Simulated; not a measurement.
# Energy cuts through the bands of monolayer Bi₂TeSe₂

A single sheet of Bi₂TeSe₂, cut from the crystal (space group R3m), with relaxed atoms (a = 4.244 Å in the plane). On the left, the states along lines of the zone; on the right, cuts at fixed wave vector, each scaled to its own maximum. Computed with LDA (a plane-wave cutoff of 420 eV and 6 × 6 × 1 k-points). Zero is the highest filled state on the path.

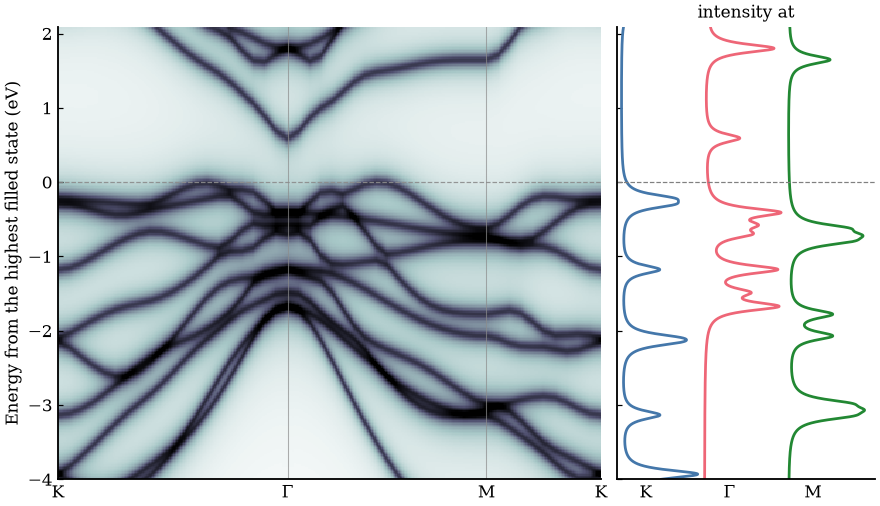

## Questions

1. At which energies does the curve at K peak, counting down from zero?
2. Is this a metal or does it have a gap?

## Answers

1. At −0.26 and −1.18 eV (and deeper ones).
2. The highest filled state on the path lies between Γ and M, about 44 % of the way from Γ, the lowest empty one at Γ: an indirect gap of 0.59 eV, with 1.00 eV for the smallest vertical step, at Γ. The layer is polar: the vacuum levels on its two sides differ by 0.5 eV, and that field shifts the states of one face against those of the other.

For this picture levels are drawn 140 meV wide (full width at half height), and joined by number between the computed points, so a crossing can look like a narrow gap; dark means much weight. Intensities here are pure spectral weight; light polarisation and matrix elements would change them. Photoemission itself sees only the part below zero. Whether Bi₂TeSe₂ takes this crystal structure at room conditions isn't tested here. Gaps from this functional are too small as a rule. Spin–orbit coupling is left out. It splits the 6p states of Bi by over 1 eV, so the real states there look different.

Run time: 56 s on 2 threads of Arm Neoverse V1, shared host (SCF, states at listed k-points, fields at the nuclei and DOS, LDA, Bi2TeSe2, 5 atoms, k-mesh 6×6×1, cutoff 420 eV).
